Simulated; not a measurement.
# Run report: YAl3, geometry relaxation (part 1 of 2)

- system: YAl3 (Pm-3m, 4 atoms in the cell)
- method: DFT PBE, scalar-relativistic, plane waves, PAW, no spin polarisation

The structure was made by swapping elements on the sites of another compound; it need not be a known phase. It belongs to a series of runs on one base structure; here: Sc -> Y on all its sites, cell and atoms relaxed. Figures and captions count atoms from 1; the log counts them from 0 in places.

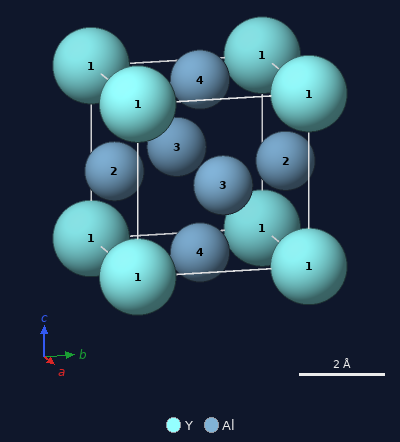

Figure 1. The input geometry (spheres-only view of the cell of the calculation, seen slightly off an axis; atoms are numbered from 1 in the order of the input). An atom can appear more than once, as a periodic image.

## Key numbers

| quantity | value |
| --- | --- |
| outcome | converged |
| space group (tolerance 0.01 Å) | Pm-3m (221) |
| electrons treated | 20 |
| free energy | −5462.8797 eV |
| Fermi energy | 9.017 eV |
| gap on the k-point mesh | none (metallic) |
| pressure | 0.02 GPa |
| final volume | 77.23 Å³ |
| largest force (length of the vector) at the end | under 0.001 eV/Å |
| final cell | a = 4.259 Å, b = 4.259 Å, c = 4.259 Å, α = 90.00°, β = 90.00°, γ = 90.00° |
| hardware | 1 thread of Intel Xeon @ 2.50GHz (Skylake/Cascade Lake), 189 GiB of memory available, shared host |
| wall time | 39 s |
| peak memory | 0.4 GiB |

## Input file
```yaml
crystal:
  lattice:
    - [4.2087750367, 0.0, 0.0]
    - [0.0, 4.2087750367, 0.0]
    - [0.0, 0.0, 4.2087750367]
  atoms:
    - { symbol: "Y", position: [0.0, 0.0, 0.0] }
    - { symbol: Al, position: [0.5, 0.0, 0.5] }
    - { symbol: Al, position: [0.0, 0.5, 0.5] }
    - { symbol: Al, position: [0.5, 0.5, 0.0] }
basis:
  ecutwfc: 420
kpoints:
  mp_grid: { grid: [10, 10, 10] }
hamiltonian:
  xc: pbe
scf:
  occupations: { method: gaussian, width: 0.1 }
output:
  forces: true
  stress: true
  eigenvalues: true
  write_density: true
  write_potential: true
  elf: true
  volumetric_format: npy
relax:
  adjacent_minimum: "off"
  f_tol: 0.01
  max_steps: 60
  cell: { stress_tol: 0.1 }
```

Launch command:
```bash
dft run input.yaml --threads 1 --pin off --max-ram 2560MiB --backend cpu --events-out ev --progress --plain --runs-dir out
```

## The program's output
```
Engine: dft, x86_64-unknown-linux-gnu
Pseudopotentials: kind: paw
Pseudopotential: Y, paw, valence charge 11, recommended cutoff 420 eV (normal), Y.paw
Pseudopotential: Al, paw, valence charge 3, recommended cutoff 420 eV (normal), Al.paw
Functional definition: PBE
  parameter kappa = 0.804
  parameter beta = 0.06672455060314922
  exchange = pbe_x(kappa = kappa, mu = beta*pi^2/3)
  correlation = pbe_c(beta = beta)
Crystal: 4 atoms, lattice volume = 74.553 Å³
Basis set: ecut = 420 eV, 1419 PW (Γ), exchange–correlation on 60×60×60 points (8 copies of the dense FFT grid, shifted against one another)
Bands: 14, of which v1, the nominal top of the filled ones, is band 10 counted from 1 (9 counted from 0)
Symmetry: 48 space group operations
Space group: Pm-3m (ITA 221), of the structure as read, at distance tolerance 4.2e-5 Å
k-points: 56 of 1000
Non-local potential: Y, projectors of the file, l = 0: 3, l = 1: 2, l = 2: 2, l = 3: 1
Non-local potential: Al, projectors of the file, l = 0: 2, l = 1: 2, l = 2: 1
PAW form: soft (Blöchl's): semilocal exchange-correlation on the pseudo side does not see the compensation charge
PAW one-centre angular grid: Y, 590 points (default); XC on 64 Gauss nodes
PAW one-centre angular grid: Al, 110 points (default); XC on 64 Gauss nodes
Initial density: superposition of atomic densities (neutral atoms: chi_scale 0, normalization atom), corrected by the library's trained network
Initial wavefunctions: pseudopotential atomic-orbital guess
Functional: x = pbe(κ = 0.804, μ = 0.2195149727645171), c = pbe(β = 0.06672455060314922)
SCF iter   1: F=—  HF=-5462.859006 eV  |F-HF|=—  |Δ(HF+E_count)|=         —  Δρ=2.23e-3  dr2=9.55e-3  ethr=1.77e-3  ⟨swp⟩=5.4  Hψ=4625  notcnv=0
preconditioner: auto → Kerker (q_TF=auto, 2.191 Å⁻¹)  [metal: Δε(μ)=0.067 eV  Ē_g=5.744 eV  σ=0.100 eV  W_gap=0.34  n_scr=18 (ndim 8)  ℏωp=14.9 eV  f_vac=0.000  D(μ)=0.83/eV (n_scr^D=0)]
SCF iter   2: F=—  HF=-5462.857058 eV  |F-HF|=—  |Δ(HF+E_count)|=   1.95e-3  Δρ=1.39e-3  dr2=3.55e-3  ethr=4.77e-5  ⟨swp⟩=1.0  Hψ=1232  notcnv=0
SCF iter   3: F=—  HF=-5462.856093 eV  |F-HF|=—  |Δ(HF+E_count)|=   9.65e-4  Δρ=1.88e-4  dr2=4.00e-5  ethr=1.78e-5  ⟨swp⟩=2.0  Hψ=1095  notcnv=0
SCF iter   4: F=—  HF=-5462.856266 eV  |F-HF|=—  |Δ(HF+E_count)|=   1.73e-4  Δρ=4.15e-5  dr2=9.91e-7  ethr=2.00e-7  ⟨swp⟩=2.1  Hψ=1157  notcnv=0
iter 5 did not close the SCF: its close was put off for the readings that it lacked (scf_convergence_deferred on its scf_iter line)
SCF iter   5: F=-5462.856266 eV  HF=-5462.856266 eV  |F-HF|=5.93e-9  |Δ(HF+E_count)|=   5.58e-9  Δρ=9.25e-6  dr2=6.06e-8  ethr=4.96e-9  ⟨swp⟩=2.5  Hψ=1338  notcnv=0
SCF iter   6: F=-5462.856266 eV  HF=-5462.856266 eV  |F-HF|=2.26e-10  |Δ(HF+E_count)|=   1.49e-8  Δρ=1.43e-6  dr2=1.20e-9  ethr=3.03e-10  ⟨swp⟩=5.4  Hψ=4475  notcnv=0
SCF 1 converged in 6 iterations: F = -5462.856266 eV  dr2 = 1.20e-9
  greatest PAW one-centre occupation: 0.993 electrons in one spin orbital (limit 2), on the Y atom at site 0 (counted from 0), in its partial waves of l = 0
relax step   1: F+E_penalty+E_count = -5462.85626599 eV  Δ(F+E_penalty+E_count) = +0.000e0 eV  max|allowed force component| = 6.130e-30 eV/Å  Δτ_max = 0.0000 Å  P = +2.889 GPa  Ω = 74.553 Å³  (6 SCF iters, dr2 threshold 1.00e-7 eV, accepted)
Crystal: 4 atoms, lattice volume = 79.537 Å³
Basis set: ecut = 420 eV, 1551 PW (Γ), exchange–correlation on 60×60×60 points (8 copies of the dense FFT grid, shifted against one another)
Initial density: handed on by an earlier stage of this run
Initial wavefunctions: those handed on with the density
iter 1 solved again at ethr=8.29e-5 eV; its pass at ethr=3.10e-3 eV (dr2=1.66e-2 eV) is discarded
SCF iter   1: F=—  HF=-5462.868909 eV  |F-HF|=—  |Δ(HF+E_count)|=         —  Δρ=2.50e-3  dr2=1.60e-2  ethr=8.29e-5  ⟨swp⟩=1.0  Hψ=5358  notcnv=0
preconditioner: auto → Kerker (q_TF=auto, 2.168 Å⁻¹)  [metal: Δε(μ)=0.049 eV  Ē_g=5.544 eV  σ=0.100 eV  W_gap=0.27  n_scr=18 (ndim 8)  ℏωp=14.4 eV  f_vac=0.000  D(μ)=1.39/eV (n_scr^D=6)]
SCF iter   2: F=—  HF=-5462.865138 eV  |F-HF|=—  |Δ(HF+E_count)|=   3.77e-3  Δρ=1.54e-3  dr2=5.70e-3  ethr=8.01e-5  ⟨swp⟩=1.0  Hψ=784  notcnv=0
SCF iter   3: F=—  HF=-5462.863124 eV  |F-HF|=—  |Δ(HF+E_count)|=   2.01e-3  Δρ=2.29e-4  dr2=4.36e-5  ethr=2.85e-5  ⟨swp⟩=2.0  Hψ=1091  notcnv=0
SCF iter   4: F=—  HF=-5462.863307 eV  |F-HF|=—  |Δ(HF+E_count)|=   1.83e-4  Δρ=4.09e-5  dr2=1.80e-6  ethr=2.18e-7  ⟨swp⟩=2.4  Hψ=1276  notcnv=0
SCF iter   5: F=-5462.863307 eV  HF=-5462.863307 eV  |F-HF|=4.35e-8  |Δ(HF+E_count)|=   9.85e-8  Δρ=8.24e-6  dr2=9.94e-8  ethr=2.00e-9  ⟨swp⟩=9.7  Hψ=5674  notcnv=0
SCF 2 converged in 5 iterations: F = -5462.863307 eV  dr2 = 9.94e-8
relax step   2: F+E_penalty+E_count = -5462.86330718 eV  Δ(F+E_penalty+E_count) = -7.041e-3 eV  max|allowed force component| = 2.054e-31 eV/Å  Δτ_max = 0.0000 Å  P = -2.067 GPa  Ω = 79.537 Å³  energy of the carried Pulay correction = -1.159e-3 eV  (5 SCF iters, dr2 threshold 4.00e-7 eV, accepted)
Crystal: 4 atoms, lattice volume = 77.379 Å³
Basis set: ecut = 420 eV, 1503 PW (Γ), exchange–correlation on 60×60×60 points (8 copies of the dense FFT grid, shifted against one another)
iter 1 solved again at ethr=1.18e-5 eV; its pass at ethr=3.10e-3 eV (dr2=2.36e-3 eV) is discarded
SCF iter   1: F=—  HF=-5462.879751 eV  |F-HF|=—  |Δ(HF+E_count)|=         —  Δρ=1.06e-3  dr2=2.80e-3  ethr=1.18e-5  ⟨swp⟩=2.0  Hψ=5277  notcnv=0
preconditioner: auto → Resta (q_TF=auto, 2.178 Å⁻¹)  ε∞=7.8  [insulator: Δε(μ)=0.115 eV  Ē_g=5.614 eV  σ=0.100 eV  W_gap=0.50  n_scr=18 (ndim 8)  ℏωp=14.6 eV  f_vac=0.000  D(μ)=1.09/eV (n_scr^D=6)  ε∞_Penn≈7.8]
SCF iter   2: F=—  HF=-5462.878989 eV  |F-HF|=—  |Δ(HF+E_count)|=   7.62e-4  Δρ=5.65e-4  dr2=6.43e-4  ethr=1.18e-5  ⟨swp⟩=2.3  Hψ=1013  notcnv=0
preconditioner: auto → Kerker (q_TF=auto, 2.178 Å⁻¹)  [metal: Δε(μ)=0.110 eV  Ē_g=5.619 eV  σ=0.100 eV  W_gap=0.48  n_scr=18 (ndim 8)  ℏωp=14.6 eV  f_vac=0.000  D(μ)=1.11/eV (n_scr^D=6)]
SCF iter   3: F=—  HF=-5462.878738 eV  |F-HF|=—  |Δ(HF+E_count)|=   2.51e-4  Δρ=1.14e-4  dr2=1.06e-5  ethr=3.22e-6  ⟨swp⟩=2.0  Hψ=1089  notcnv=0
SCF iter   4: F=—  HF=-5462.878930 eV  |F-HF|=—  |Δ(HF+E_count)|=   1.91e-4  Δρ=2.28e-5  dr2=3.89e-7  ethr=2.00e-9  ⟨swp⟩=7.0  Hψ=5870  notcnv=0
SCF iter   5: F=-5462.878929 eV  HF=-5462.878929 eV  |F-HF|=9.12e-10  |Δ(HF+E_count)|=   7.01e-8  Δρ=2.01e-6  dr2=1.55e-9  ethr=1.94e-9  ⟨swp⟩=5.1  Hψ=4291  notcnv=0
SCF 3 converged in 5 iterations: F = -5462.878929 eV  dr2 = 1.55e-9
relax step   3: F+E_penalty+E_count = -5462.87892943 eV  Δ(F+E_penalty+E_count) = -1.562e-2 eV  max|allowed force component| = 2.325e-30 eV/Å  Δτ_max = 0.0000 Å  P = -0.135 GPa  Ω = 77.379 Å³  energy of the carried Pulay correction = -6.668e-4 eV  (5 SCF iters, dr2 threshold 4.00e-7 eV, accepted)
Crystal: 4 atoms, lattice volume = 77.233 Å³
iter 1 solved again at ethr=5.50e-8 eV; its pass at ethr=3.10e-3 eV (dr2=1.10e-5 eV) is discarded
SCF iter   1: F=—  HF=-5462.878833 eV  |F-HF|=—  |Δ(HF+E_count)|=         —  Δρ=7.34e-5  dr2=1.32e-5  ethr=5.50e-8  ⟨swp⟩=2.0  Hψ=5151  notcnv=0
preconditioner: auto → Kerker (q_TF=auto, 2.178 Å⁻¹)  [metal: Δε(μ)=0.108 eV  Ē_g=5.629 eV  σ=0.100 eV  W_gap=0.47  n_scr=18 (ndim 8)  ℏωp=14.6 eV  f_vac=0.000  D(μ)=1.11/eV (n_scr^D=6)]
SCF iter   2: F=—  HF=-5462.879024 eV  |F-HF|=—  |Δ(HF+E_count)|=   1.91e-4  Δρ=4.49e-5  dr2=4.54e-6  ethr=5.50e-8  ⟨swp⟩=1.8  Hψ=963  notcnv=0
SCF iter   3: F=-5462.879023 eV  HF=-5462.879023 eV  |F-HF|=1.67e-8  |Δ(HF+E_count)|=   1.68e-6  Δρ=6.71e-6  dr2=4.29e-8  ethr=2.29e-10  ⟨swp⟩=6.2  Hψ=4661  notcnv=0
SCF 4 converged in 3 iterations: F = -5462.879023 eV  dr2 = 4.29e-8
relax step   4: F+E_penalty+E_count = -5462.87902252 eV  Δ(F+E_penalty+E_count) = -9.309e-5 eV  max|allowed force component| = 6.132e-31 eV/Å  Δτ_max = 0.0000 Å  P = +0.006 GPa  Ω = 77.233 Å³  energy of the carried Pulay correction = -6.328e-4 eV  (3 SCF iters, dr2 threshold 4.57e-8 eV, accepted)
Initial wavefunctions: pseudopotential atomic-orbital guess (no wavefunctions were taken with the density)
iter 1 solved again at ethr=2.79e-8 eV; its pass at ethr=3.10e-3 eV (dr2=5.59e-6 eV) is discarded
SCF iter   1: F=—  HF=-5462.879555 eV  |F-HF|=—  |Δ(HF+E_count)|=         —  Δρ=2.52e-5  dr2=7.17e-8  ethr=2.79e-8  ⟨swp⟩=3.2  Hψ=7034  notcnv=0
preconditioner: auto → Kerker (q_TF=auto, 2.178 Å⁻¹)  [metal: Δε(μ)=0.107 eV  Ē_g=5.630 eV  σ=0.100 eV  W_gap=0.47  n_scr=18 (ndim 8)  ℏωp=14.6 eV  f_vac=0.000  D(μ)=1.11/eV (n_scr^D=6)]
SCF iter   2: F=—  HF=-5462.879749 eV  |F-HF|=—  |Δ(HF+E_count)|=   1.94e-4  Δρ=1.35e-5  dr2=2.55e-8  ethr=3.59e-10  ⟨swp⟩=2.0  Hψ=1147  notcnv=0
SCF iter   3: F=—  HF=-5462.879749 eV  |F-HF|=—  |Δ(HF+E_count)|=   1.87e-7  Δρ=1.39e-6  dr2=1.87e-9  ethr=1.28e-10  ⟨swp⟩=2.0  Hψ=1124  notcnv=0
SCF iter   4: F=-5462.879749 eV  HF=-5462.879749 eV  |F-HF|=8.28e-11  |Δ(HF+E_count)|=  5.28e-11  Δρ=4.35e-7  dr2=1.10e-10  ethr=1.00e-12  ⟨swp⟩=4.4  Hψ=3747  notcnv=0
SCF 5 converged in 4 iterations: F = -5462.879749 eV  dr2 = 1.10e-10
relax step   5: F+E_penalty+E_count = -5462.87974914 eV  Δ(F+E_penalty+E_count) = -7.266e-4 eV  max|allowed force component| = 1.975e-30 eV/Å  Δτ_max = 0.0000 Å  P = +0.020 GPa  Ω = 77.233 Å³  stress off target by 1.96e-2 GPa  SCF on the basis re-selected at this cell (its energy is not comparable with the rows above)  (4 SCF iters)
```

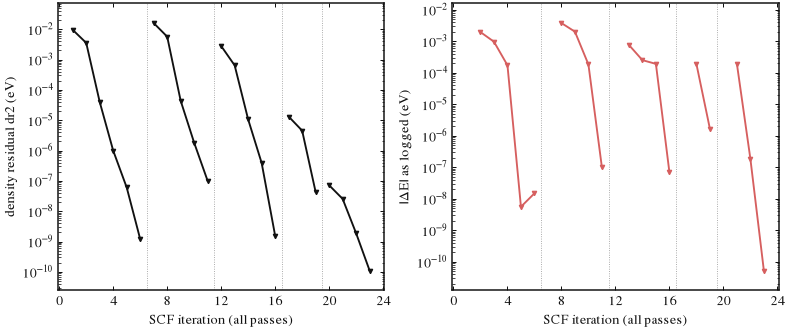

Figure 2. Convergence of the self-consistent field: density residual dr2 and size of the energy change against the SCF iteration. The dotted lines part the SCF passes of the relaxation: geometry steps, rejected trials and re-solves on a re-selected basis. The 5 passes take 3 to 6 iterations each, 23 in all.

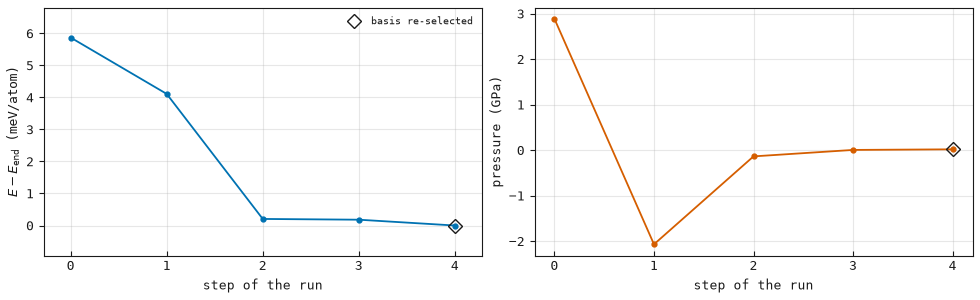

Figure 3. Progress of the relaxation, step by step (the first geometry is step 0 here and step 1 in the log).
